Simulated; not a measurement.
Consider Er (P6_3/mmc), space group P6_3/mmc.

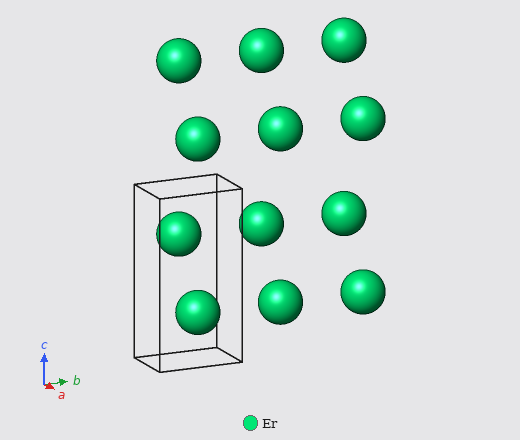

The structure (erbium green). 1×3×2 cells are drawn.

The structure is hexagonal, space group P6_3/mmc (No. 194). The conventional cell has a = 3.570 Å, b = 3.570 Å, c = 5.529 Å, α = 90.00°, β = 90.00°, γ = 120.00°. Nearest to Er lie 12 Er at 3.45 to 3.57 Å.

```
Er
1.0
     3.57027    0.00000    0.00000
    -1.78513    3.09194    0.00000
     0.00000    0.00000    5.52906
Er
2
Direct
  0.33333 0.66667 0.25000
  0.66667 0.33333 0.75000
```

Method: DFT PBE, scalar-relativistic, plane waves, norm-conserving pseudopotentials, 4f of the trivalent lanthanide in the core. Settings: cutoff 761.919 eV, 12×12×6 k-mesh, Methfessel-Paxton occupations, smearing width 0.2 eV, 18×18×12 scattering mesh, 3×3×3 q-mesh. This run has no spin polarisation, although Er can carry a moment.

Predict the Eliashberg function α²F against phonon energy.

λ = 2∫α²F(ω)/ω dω weights soft modes most: the lower half of the spectrum holds 21 % of the area but 31 % of λ. Twice the integral of α²F/ω over this curve gives λ = 0.62, half of it from below 8.77 meV. Distinct peaks of the Eliashberg function α²F (α²F) stand at 6.48, 10.14 and 12.21 meV; the one at 12.2 meV is strongest.

The Eliashberg function α²F has structure finer than the step of the table below, so its rows give means over 1 meV, whole bins alone (the curve runs from 0.057 to 14.6 meV). Peaks (meV: height): α²F 6.5: 0.492, 10.1: 0.428, 12.2: 0.621; α²F tr 6.5: 0.602, 10.1: 0.473, 12.2: 0.755.

Table of Eliashberg function α²F by phonon energy; means over each step:

```tsv
phonon energy (meV)	α²F	α²F tr
1	2.0e-4	2.7e-5
2	0.00206	5.4e-4
3	0.00579	0.00268
4	0.0148	0.00955
5	0.0349	0.0263
6	0.185	0.201
7	0.441	0.537
8	0.315	0.371
9	0.323	0.328
10	0.377	0.415
11	0.314	0.344
12	0.427	0.498
13	0.281	0.320
14	0.0583	0.0605
```

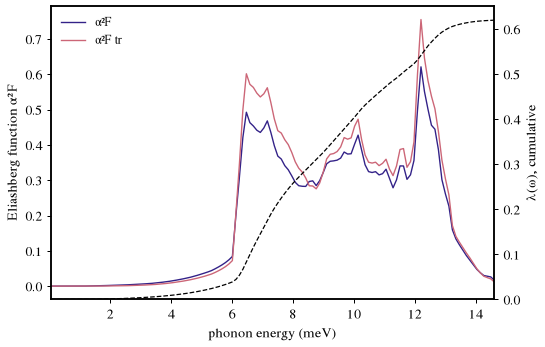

Eliashberg function α²F, plotted against phonon energy. The dashed line is the running λ.

Measured cost: 6.2 min on 4 threads of Arm Neoverse V2, shared host (DFPT phonons and electron-phonon coupling, PBE, Er, 2 atoms, k-mesh 12×12×6, cutoff 761.9 eV, q-mesh 3×3×3, dense mesh 18×18×12).

[Logs are printed without paths, hosts, clocks, repeated set-up lines and the standing remarks that a program may print on its own settings, such as how far it seeks lower states.]

[Hosts, paths, dates, database ids (printed as entryN), source tags and the programs' standing remarks are cut or masked in the printed files.]
